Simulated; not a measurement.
# Reflection and absorption of GaSe

GaSe in the hexagonal space group P6₃/mmc, a = 3.742 Å and c = 15.919 Å. The program computed the response with PBE, for independent particles, on a mesh of 9 × 9 × 2 k-points with the bands interpolated in between, with Gaussian lines of 0.17 eV full width. The curves follow from the dielectric function for the field across the optic axis.

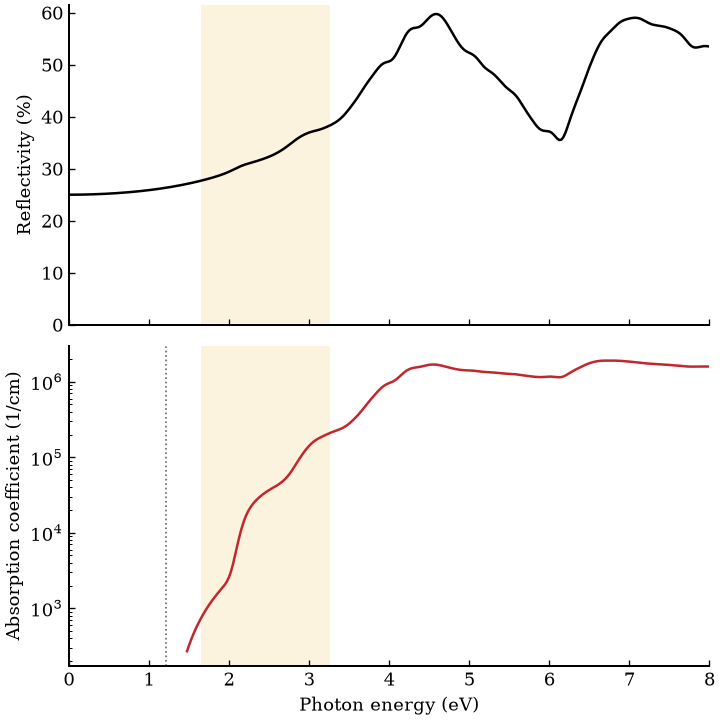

At normal incidence a surface in air reflects 25.0 % of light far below the gap, as long as the ions hold still. The dotted line marks the smallest vertical gap, 1.21 eV. The absorption curve is drawn from 1.5 eV on, since nearer the gap the width of the lines shapes it. At 2.5 eV the coefficient is 37000 per cm, so the intensity falls to 1/e within 272 nm. Visible light is shaded.

Excitons are missing, so measured absorption is stronger near its onset. Local fields are left out too. Since PBE tends to underestimate gaps, a measured spectrum probably starts at higher energy, and what the run absorbs below the true gap is an error of the functional.

The run (SCF, optical response and bands, PBE, GaSe, 8 atoms, k-mesh 7×7×2, cutoff 420 eV, dense mesh 9×9×2) took 86 s on 8 threads of Arm Neoverse V1, shared host.
